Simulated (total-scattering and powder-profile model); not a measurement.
# Preferred orientation in the powder pattern of BaIn₂

BaIn₂, orthorhombic, space group Imma (No. 74), with a = 5.294 Å, b = 8.632 Å and c = 8.633 Å (computed by DFT). The lines were simulated for Cu Kα₁ and Kα₂ radiation, once for crystallites that point in all directions alike and once for a sample with a preferred orientation. Lines that stand closer than their width are drawn as one, and each pattern is scaled to its own strongest.

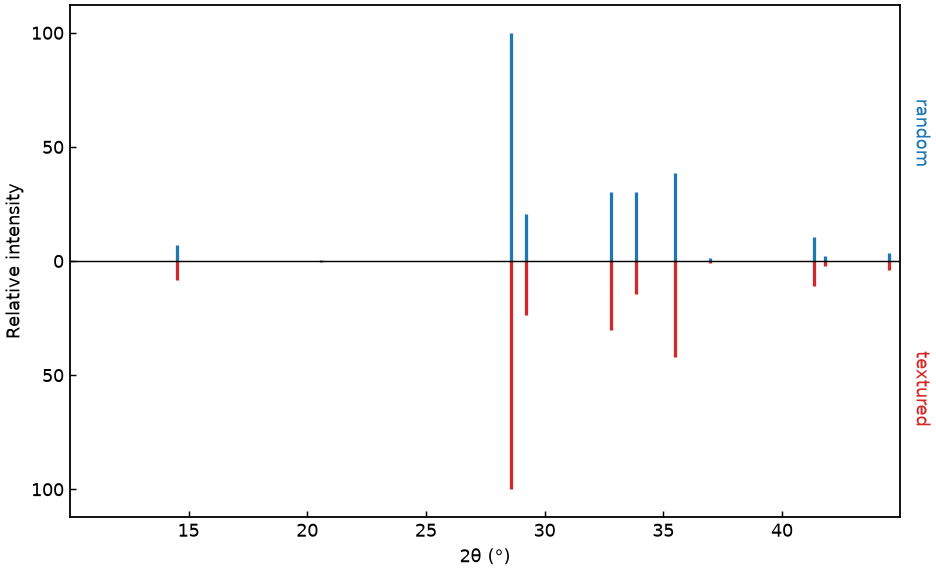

(200) at 33.8° changes most, from 30 % to 14 % of the strongest peak. The texture follows the March–Dollase function with parameter 1.5, over 1: crystallites lie mostly with (111) planes standing on the sample's surface, as needles do, and reflections of planes near to (111) lose. Whether BaIn₂ takes this structure at room conditions isn't tested here.
